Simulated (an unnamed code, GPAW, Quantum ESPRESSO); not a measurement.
# The valence band of W2C as photoemission sees it

Wanted: projected DOS of W2C, weighted into photoemission and X-ray emission spectra, at several levels of theory.

Main program and level: unnamed code, Quantum ESPRESSO 7.5 and GPAW 26.7.0; DFT, PBE, plane-wave PAW, default files, scalar-relativistic, in the first sound run; inputs show where later runs differ.

## Step 1: Set-up

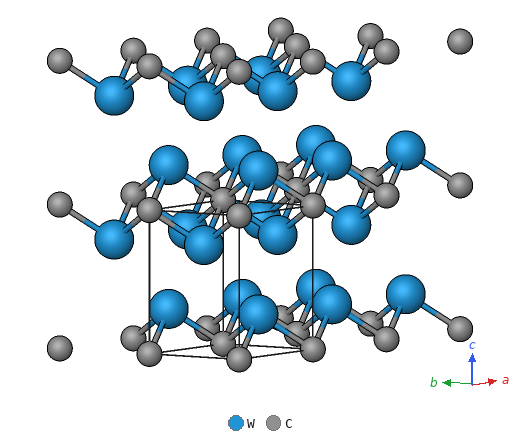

Start, viewed from a free direction; tungsten blue, carbon grey. 3×2×2 cells are drawn. Bonds to atoms that aren't drawn are left out. Some periodic images of atoms are drawn too.

## Step 2: Self-consistent run, DOS and bands

First the ground state, then the DOS by atom and shell, which the cross sections turn into spectra. The DOS is taken on a denser mesh than the density.

Input file input.yaml:

```yaml
crystal:
  lattice:
    - [3.070045642, 0.0, 0.0]
    - [-1.535022821, 2.6587375167, 0.0]
    - [0.0, 0.0, 4.678428]
  atoms:
    - { symbol: W, position: [0.6666666667, 0.3333333333, 0.253669] }
    - { symbol: W, position: [0.3333333333, 0.6666666667, 0.746331] }
    - { symbol: C, position: [0.0, 0.0, 0.0] }
kpoints:
  mp_grid: { grid: [12, 12, 8] }
  band_path:
    path:
      - [[0.0, 0.0, 0.0], [0.5, 0.0, 0.0], [0.333333, 0.333333, 0.0], [0.0, 0.0, 0.0], [0.0, 0.0, 0.5], [0.5, 0.0, 0.5], [0.333333, 0.333333, 0.5], [0.0, 0.0, 0.5]]
      - [[0.5, 0.0, 0.5], [0.5, 0.0, 0.0]]
      - [[0.333333, 0.333333, 0.5], [0.333333, 0.333333, 0.0]]
    npoints: 10
scf:
  occupations: { method: fermi_dirac, width: 0.05 }
  n_extra_bands: 10
hamiltonian:
  xc: pbe
  pseudopotentials: { kind: paw }
output:
  forces: true
  stress: true
  dos:
    projected: true
    de: 0.05
    e_range: [-30, 12]
    nscf_kmesh: { grid: [24, 24, 14] }
  fatbands: true
  write_density: true
  write_potential: true
  elf: true
  volumetric_format: npy
```

Launch:

```sh
$ dft run input.yaml --threads 2 --pin off --max-ram 6144MiB --backend cpu --events-out ev --progress --plain --runs-dir out
```

Numbers of over 12 decimals in the logs are rounded to 6 here.

Output:

```text
scf.n_extra_bands = 10 over 16 filled bands (N_el = 32.0): the run solves 26 bands
Engine: dft, aarch64-unknown-linux-gnu
Pseudopotentials: kind: paw
Pseudopotential: W, paw, valence charge 14, recommended cutoff 420 eV (normal), W.paw
Pseudopotential: C, paw, valence charge 4, recommended cutoff 420 eV (normal), C.paw
Functional definition: PBE
  parameter kappa = 0.804
  parameter beta = 0.066725
  exchange = pbe_x(kappa = kappa, mu = beta*pi^2/3)
  correlation = pbe_c(beta = beta)
Crystal: 3 atoms, lattice volume = 38.187 Å³
Basis set: ecut = 420 eV, 735 PW (Γ), exchange–correlation on 48×48×64 points (8 copies of the dense FFT grid, shifted against one another)
Bands: 26, of which v1, the nominal top of the filled ones, is band 16 counted from 1 (15 counted from 0)
Symmetry: 12 space group operations
Space group: P-3m1 (ITA 164), of the structure as read, at distance tolerance 3.4e-5 Å
k-points: 131 of 1152
Non-local potential: W, projectors of the file, l = 0: 3, l = 1: 2, l = 2: 2, l = 3: 1
Non-local potential: C, projectors of the file, l = 0: 2, l = 1: 2, l = 2: 1
PAW form: soft (Blöchl's): semilocal exchange-correlation on the pseudo side does not see the compensation charge
PAW one-centre angular grid: W, 590 points (default); XC on 64 Gauss nodes
PAW one-centre angular grid: C, 110 points (default); XC on 64 Gauss nodes
Initial density: superposition of atomic densities (neutral atoms: chi_scale 0, normalization atom), corrected by the library's trained network
Initial wavefunctions: pseudopotential atomic-orbital guess
Functional: x = pbe(κ = 0.804, μ = 0.219515), c = pbe(β = 0.066725)
SCF iter   1: F=—  HF=-21020.469942 eV  |F-HF|=—  |Δ(HF+E_count)|=         —  Δρ=5.34e-3  dr2=5.74e-3  ethr=1.77e-3  ⟨swp⟩=5.8  Hψ=16178  notcnv=0  defer=29
preconditioner: auto → none  [metal: Δε(μ)=0.006 eV  Ē_g=10.942 eV  σ=0.050 eV  W_gap=0.03  n_scr=8 (ndim 8)  ℏωp=24.0 eV  f_vac=0.000  D(μ)=1.57/eV (n_scr^D=22)  sad-step TF]
SCF iter   2: F=—  HF=-21020.470369 eV  |F-HF|=—  |Δ(HF+E_count)|=   4.27e-4  Δρ=3.13e-3  dr2=2.08e-3  ethr=1.79e-5  ⟨swp⟩=1.0  Hψ=4455  notcnv=0  defer=156
SCF iter   3: F=—  HF=-21020.470673 eV  |F-HF|=—  |Δ(HF+E_count)|=   3.04e-4  Δρ=3.41e-4  dr2=1.29e-4  ethr=6.50e-6  ⟨swp⟩=2.0  Hψ=4141  notcnv=0  defer=156
SCF iter   4: F=—  HF=-21020.470645 eV  |F-HF|=—  |Δ(HF+E_count)|=   2.80e-5  Δρ=1.44e-4  dr2=1.07e-5  ethr=4.04e-7  ⟨swp⟩=2.1  Hψ=4238  notcnv=0  defer=156
SCF iter   5: F=—  HF=-21020.470630 eV  |F-HF|=—  |Δ(HF+E_count)|=   1.57e-5  Δρ=3.63e-5  dr2=1.64e-7  ethr=3.35e-8  ⟨swp⟩=2.0  Hψ=4066  notcnv=0  defer=156
SCF iter   6: F=-21020.470630 eV  HF=-21020.470630 eV  |F-HF|=3.67e-9  |Δ(HF+E_count)|=   2.04e-7  Δρ=4.75e-6  dr2=2.40e-9  ethr=3.13e-10  ⟨swp⟩=12.5  Hψ=21026  notcnv=0
SCF 1 converged in 6 iterations: F = -21020.470630 eV  dr2 = 2.40e-9
  greatest PAW one-centre occupation: 1.000 electrons in one spin orbital (limit 2), on the W atom at site 1 (counted from 0), in its partial waves of l = 0
NSCF: frozen V_eff on 93 k-points
NSCF: frozen V_eff on 776 k-points
SCF converged after 6 iterations
Free energy (F): -21020.470630 eV
Harris-Foulkes:  -21020.470630 eV  (|F-HF|=3.67e-9)
Internal energy: -21020.457692 eV  (E = F + TS)
E sigma→0 (E₀):  -21020.464161 eV
Entropy (-TS):   -0.012938 eV (-4.313 meV/atom)
Fermi energy:    21.361063 eV
--- Per-component energies (eV) ---
  E_band       = -171.508505
  E_kinetic    = 990.982260
  E_local      = -1362.856567  (includes V_loc(G=0)·N_el)
  E_nonlocal   = 26.727427
  E_hartree    = 484.129437
  E_xc         = -582.730937
  E_vxc        = -538.225090  (∫ρ·V_xc dr)
  E_paw        = -17223.845384  (= ΣΔE_a)
  E_vpaw       = -256.395557  (= ΣTr[D̂ρ^β])
  E_aug_tail   = -0.000119  (compensation charges beyond the density's cutoff)
  E_ewald      = -3352.863807
  E_smearing   = -0.012938  (= −TS)
  E_closure    = -0.000000  (closes the sum)
  Σ components = -21020.470630   (vs F -21020.470630, Δ=0.00e0)
--- Forces (eV/Å), atoms counted from 1 ---
  atom   1  W      0.00000000     0.00000000    -0.07204569
  atom   2  W      0.00000000    -0.00000000     0.07204569
  atom   3  C     -0.00000000    -0.00000000     0.00000000
  max |Σ_I F_I| component: 1.39e-17 eV/Å
--- Stress (GPa, compression-positive) ---
       -1.990143       0.000000       0.000000
        0.000000      -1.990143      -0.000000
        0.000000      -0.000000      -1.727050
  P = ⅓ Tr σ = -1.9024 GPa (-19.024 kbar)
--- Band table (eV; the first three rows and the last of 131) ---
  k-point 0: bands = [... 12 lower, 17.3584, 19.8665, 19.9799, 19.9799, 20.2672, 20.2672, 21.8876, 21.8876, ... 6 higher]
  k-point 1: bands = [... 12 lower, 17.4036, 19.6809, 19.7998, 19.7998, 20.4504, 20.4504, 22.1706, 22.1706, ... 6 higher]
  k-point 2: bands = [... 12 lower, 17.5606, 19.2821, 19.4280, 19.4280, 21.0370, 21.0370, 22.6920, 22.6920, ... 6 higher]
  k-point 130: bands = [... 12 lower, 18.2723, 18.5851, 18.5851, 20.8958, 21.8473, 21.8473, 24.6958, 24.6958, ... 6 higher]
```

The job ended after 17 s (2 threads of Arm Neoverse V1, shared host; peak memory 0.6 GiB; 34 s of CPU time).

Numbers from this step:

```
free energy                                    : -21020.4706 eV
energy at zero smearing                        : -21020.4642 eV
smearing term TS                               : 0.01294 eV
Fermi energy                                   : 21.36 eV
symmetry operations                            : 12
pressure                                       : -1.902 GPa
zero of energy                                 : Fermi level
share of occupied states in no projected shell : 0.0125 of the occupied states in the window
DOS at the Fermi level                         : 1.417 states/eV/cell
```

Electronic bands along the path, in eV, zero at the Fermi level; # counts the bands kept:

```tsv
point	#4	#5	#6	#7	#8	#9	#10	#11
Γ	-3.99	-1.48	-1.36	-1.36	-1.08	-1.08	0.54	0.54
M	-5.43	-3.43	-1.77	1.37	2.23	2.56	3.01	3.18
K	-4.28	-3.54	-3.54	0.92	0.92	2.23	2.26	2.26
Γ	-3.99	-1.48	-1.36	-1.36	-1.08	-1.08	0.54	0.54
A	-3.25	-2.81	-2.31	-2.31	1.02	1.02	1.62	1.62
L	-4.10	-2.65	-2.47	-0.49	0.26	2.00	2.56	2.82
H	-3.07	-2.76	-2.76	-0.45	0.50	0.50	3.35	3.35
A	-3.25	-2.81	-2.31	-2.31	1.02	1.02	1.62	1.62
jump to L	-4.10	-2.65	-2.47	-0.49	0.26	2.00	2.56	2.82
M	-5.43	-3.43	-1.77	1.37	2.23	2.56	3.01	3.18
jump to H	-3.07	-2.76	-2.76	-0.45	0.50	0.50	3.35	3.35
K	-4.28	-3.54	-3.54	0.92	0.92	2.23	2.26	2.26
```

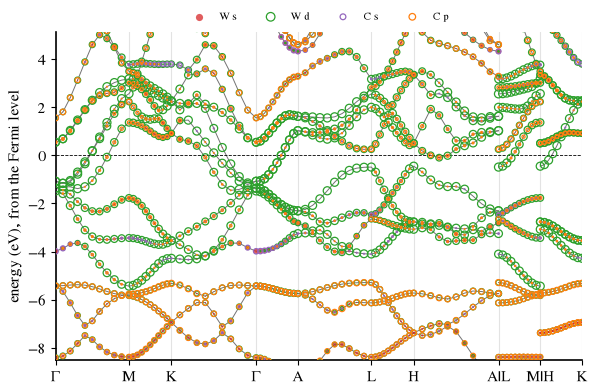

Electronic bands along the path; dots are coloured as in the legend, and their area grows with the weight.

The DOS has structure finer than the step of the table below, so its rows give means over 2 eV, whole bins alone (the curve runs from -16.1 to 10.4 eV). Peaks (eV: height): total -12.8: 3.17, -5.8: 4.48, -3.7: 3.51, 1.5: 3.35; W 5d -3.7: 2.61, 0.9: 2.23, 1.5: 2.91, 2.5: 2.60; C 2p -7.8: 0.860, -5.8: 2.23, 4.4: 0.445; W 6s -3.7: 0.450, 6.8: 0.529, 8.4: 0.623, 10.3: 0.489; C 2s -12.8: 1.88.

* holds the states left over by the projection beside any projected weight of its own. The DOS by E, zero at the Fermi level; means over each step; values in states/eV/cell:

```tsv
E (eV)	total	W 5d	C 2p	W 6s	C 2s	W 6p*
-14	0.515	0.0774	0.00753	0.142	0.271	0.0157
-12	0.485	0.159	0.00229	0.0245	0.285	0.0132
-10	0.00345	6.2e-4	0.00123	0.00155	9.8e-6	2.8e-5
-8	1.04	0.396	0.434	0.181	0.00944	0.0178
-6	2.01	0.950	0.948	0.0647	0.00778	0.0377
-4	1.81	1.46	0.0956	0.162	0.0274	0.0650
-2	1.56	1.28	0.0993	0.103	0.0286	0.0519
0	1.61	1.41	0.134	0.0233	0.00630	0.0320
2	2.64	2.26	0.242	0.0677	0.0170	0.0520
4	1.51	0.946	0.304	0.0803	0.0948	0.0839
6	1.36	0.584	0.280	0.237	0.138	0.123
8	1.34	0.249	0.169	0.446	0.0649	0.408
```

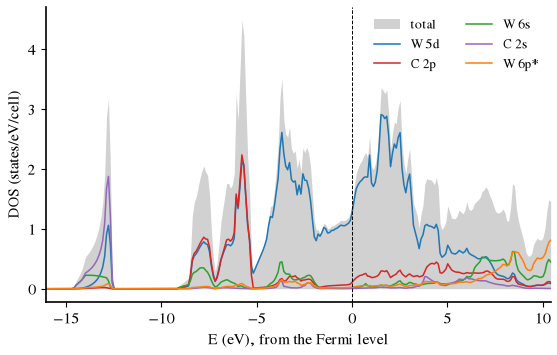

DOS, plotted against E.

This run's widths, added to any smearing of the DOS itself: Gaussian 0.45 eV, Lorentzian 0.1 eV plus 0.03 an eV of depth. Intensity against binding energy, zero at the Fermi level; values in % of the maximum within 13 eV:

```tsv
binding energy (eV)	21.2 eV	40.8 eV	60 eV	1486.7 eV	8047.8 eV
0	23.8	26.6	26.4	28.0	25.9
2	49.2	55.2	55.4	58.1	57.0
4	65.1	73.0	73.0	78.1	77.6
6	90.9	90.8	90.9	60.8	57.8
8	42.1	42.2	42.6	29.8	34.6
10	1.38	1.81	1.98	1.40	1.49
12	-	5.21	6.98	4.47	4.04
14	-	8.28	12.4	7.50	9.80
16	-	0.636	0.850	0.553	0.607
```

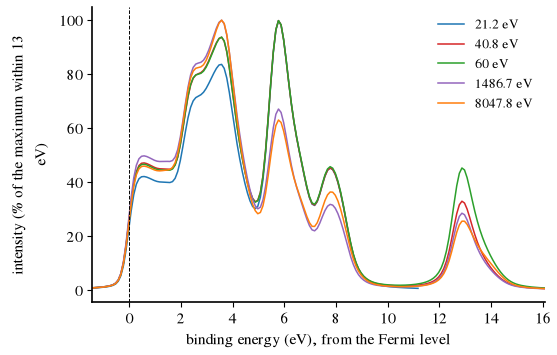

Intensity against binding energy.

Maxima picked by a test of local sharpness, so broad peaks and shoulders can be missing; peaks within 0.45 eV of a curve's cut are left out. Valence peaks, by row:

```tsv
photon energy (eV)	binding energy (eV)	height (% of the maximum within 13 eV)	main shell	its share (%)
21.2	7.8	45.24	W 5d	51.17
21.2	5.8	100	W 5d	53.17
21.2	3.55	83.72	W 5d	92.48
21.2	0.55	42.11	W 5d	94.67
40.8	12.9	33.01	C 2s	49.65
40.8	7.8	45.29	W 5d	58.09
40.8	5.8	100	W 5d	60.32
40.8	3.55	93.76	W 5d	93.65
40.8	0.55	47.14	W 5d	95.91
60	12.9	45.38	C 2s	63.64
60	7.8	45.76	W 5d	56.76
60	5.8	100	W 5d	59.54
60	3.55	93.76	W 5d	92.45
60	0.55	46.65	W 5d	95.67
1487	12.9	28.56	W 5d	61.9
1487	7.8	31.82	W 5d	90.6
1487	5.8	67.14	W 5d	98.44
1487	3.55	100	W 5d	96.21
1487	0.55	49.75	W 5d	99.57
8048	12.9	25.71	W 5d	63.01
8048	7.8	36.47	W 5d	72.43
8048	5.8	63.12	W 5d	95.95
8048	3.6	100	W 5d	88.01
8048	0.55	45.95	W 5d	98.79
```

The intensity has structure finer than the step of the table below, so its rows give means over 2 eV, whole bins alone (the curve runs from -16.1 to 1.43 eV). Peaks (eV: height): W L-beta5 -3.4: 100.0; C K -5.9: 99.9; C K, E along x -5.8: 88.0; C K, E along y -5.8: 88.0; C K, E along z -6.0: 127.

Shapes are the site's partial DOS without matrix elements, which overweights lines from ligand s bands. The intensity by emission energy less the core level's binding energy, zero at the Fermi level; means over each step; values in % of the unpolarised maximum:

```tsv
emission energy less the core level's binding energy (eV)	W L-beta5	C K	C K, E along x	C K, E along y	C K, E along z
-14	15.5	0.732	0.982	0.982	0.231
-12	21.5	0.716	0.848	0.848	0.452
-10	31.1	2.38	2.24	2.24	2.66
-8	51.9	36.2	40.1	40.1	28.3
-6	77.9	71.2	65.6	65.6	82.2
-4	96.8	12.8	13.0	13.0	12.4
-2	90.7	9.03	9.06	9.06	8.96
0	60.3	2.96	3.52	3.52	1.66
```

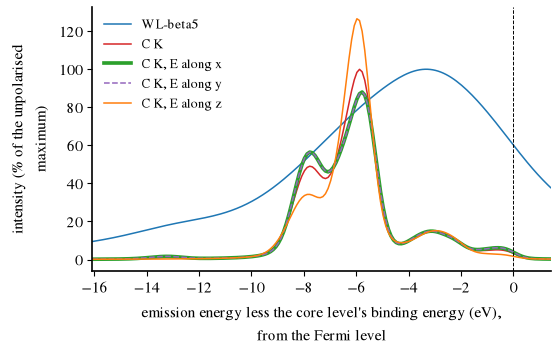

Intensity, plotted against emission energy less the core level's binding energy.

Window up to 10.4 eV. Shell moments, by row:

```tsv
element	shell	occupied states an atom	centre of occupied part (eV)	rms width of occupied part (eV)	centre up to the window's top (eV)	rms width up to the window's top (eV)
W	6s	0.682	-7.29	4.109	1.381	7.707
W	6p*	0.2106	-5.262	3.659	5.575	5.529
W	5d	4.851	-4.192	2.884	-0.5986	4.362
C	2s	1.261	-12.05	3.083	-6.055	8.784
C	2p	3.239	-6.059	1.786	-1.653	5.656
```

The broadened DOS, unweighted empty DOS by E, zero at the Fermi level; read off at these points:

```tsv
E (eV)	broadened DOS, unweighted empty DOS (states/eV/cell)
-0.50	0.0180
0.00	0.884
0.50	2.09
1.00	2.23
1.50	2.88
1.68	3.07
2.00	2.84
2.50	2.67
3.00	1.98
3.50	1.35
4.00	1.73
4.18	1.76
4.50	1.51
5.00	1.20
5.50	1.23
6.00	1.33
6.50	1.45
7.00	1.60
7.50	1.37
8.00	1.27
8.50	1.40
9.00	0.838
9.50	0.696
```

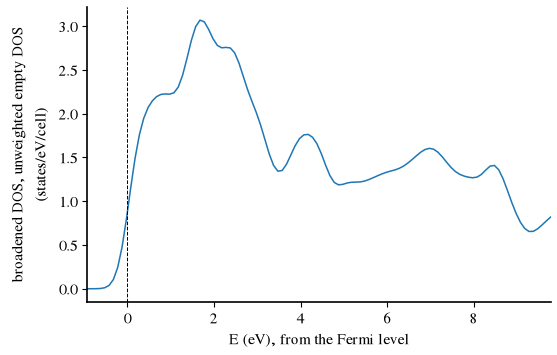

Broadened DOS, unweighted empty DOS against E.

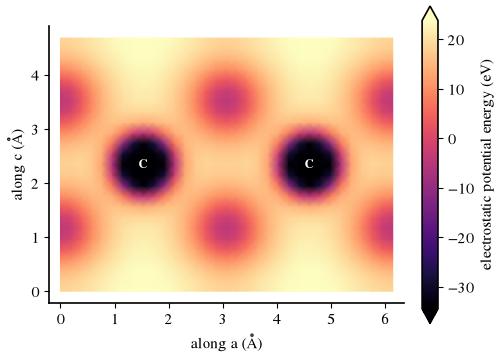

Electrostatic potential energy in the ac plane at fractional y = 0.000, with atoms of C within 0.2 Å of it. With pseudopotentials it is smooth inside the atoms' cores, unlike the true potential. The map starts off the cell's origin, so that atoms lie inside it.

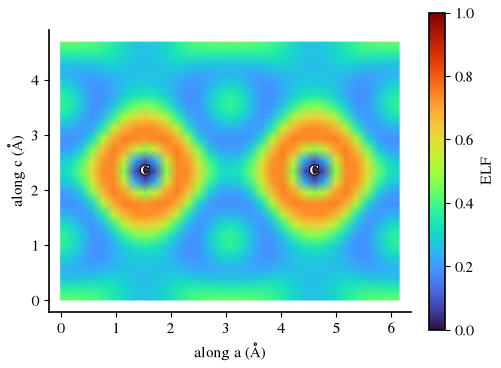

ELF in the ac plane at fractional y = 0.000, with atoms of C within 0.2 Å of it. It is the smooth field of the valence electrons, not physical close to the nuclei. The map starts off the cell's origin, so that atoms lie inside it.

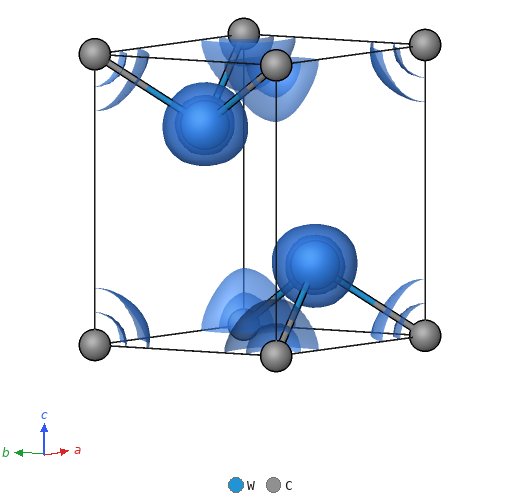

Surface of ELF = 0.67. Bonds to atoms that aren't drawn are left out.

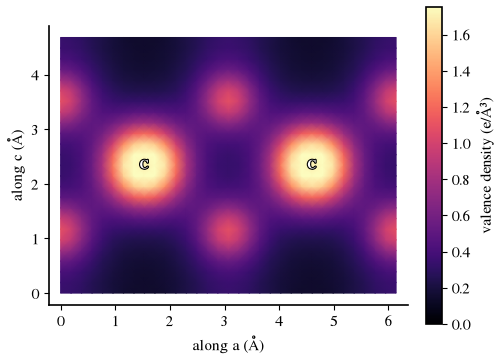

Valence density in the ac plane at fractional y = 0.000, with atoms of C within 0.2 Å of it. It is the smooth field of the valence electrons, not physical close to the nuclei. The map starts off the cell's origin, so that atoms lie inside it.

Recipe: projected DOS times atomic cross section and asymmetry factor (linear light, 0° from the polarisation), occupied states only, Fermi edge at 20 K, a Lorentzian width of 0.1 eV growing by 0.03 eV per eV of binding energy, and a resolution of 0.45 eV. Curves are cut 10 eV under the photon energy, above any shell that the free atom's threshold puts out of reach, or at the lower edge of the window: 11.2 eV at 21.2 eV, 16.1 eV at 40.8 eV, 16.1 eV at 60 eV, 16.1 eV at 1486.7 eV and 16.1 eV at 8047.8 eV. A star in tables and legends marks shells that hold the states left over by the projection (1.2 % of the filled ones), a stand-in for orbitals that the files don't project on. Matrix elements of the solid and inelastic losses aren't modelled, nor non-dipole terms, which matter above 3 keV.

Share of each shell in the spectrum's area (%), by photon energy:

```tsv
shell	21.2 eV	40.8 eV	60 eV	1486.7 eV	8047.8 eV
W 6s	0.0	0.1	0.3	2.8	10.6
W 5d	76.1	77.6	74.1	93.5	86.9
C 2s	0.3	5.2	8.9	3.3	1.6
C 2p	23.2	16.9	16.6	0.1	0.0
```

Cross sections used, in Mb an electron:

```tsv
shell	21.2 eV	40.8 eV	60 eV	1486.7 eV	8047.8 eV
W 6s	0.033	0.013	0.014	2.4e-4	1.2e-5
W 5d	5.5	1.7	0.55	0.0015	1.9e-5
C 2s	0.58	0.56	0.38	3.1e-4	2.0e-6
C 2p	2.7	0.84	0.33	9.8e-6	1.2e-8
```

At the Fermi level the DOS is 1.42 states/eV a cell, and on the broadened curves W 5d holds 89 % of the total there.

[end of part 1 of 8]

[Logs are printed without paths, hosts, clocks, repeated set-up lines and the standing remarks that a program may print on its own settings, such as how far it seeks lower states.]

[Hosts, paths, dates, database ids (printed as entryN), source tags and the programs' standing remarks are cut or masked in the printed files.]

[Maps of the electrostatic potential energy from the unnamed code leave out the sawtooth potential of an applied field or a dipole correction, so their vacuum need not be flat; work functions include it.]

[Peak lists hold at most the 14 tallest peaks of each spectrum; further lines can be left out.]
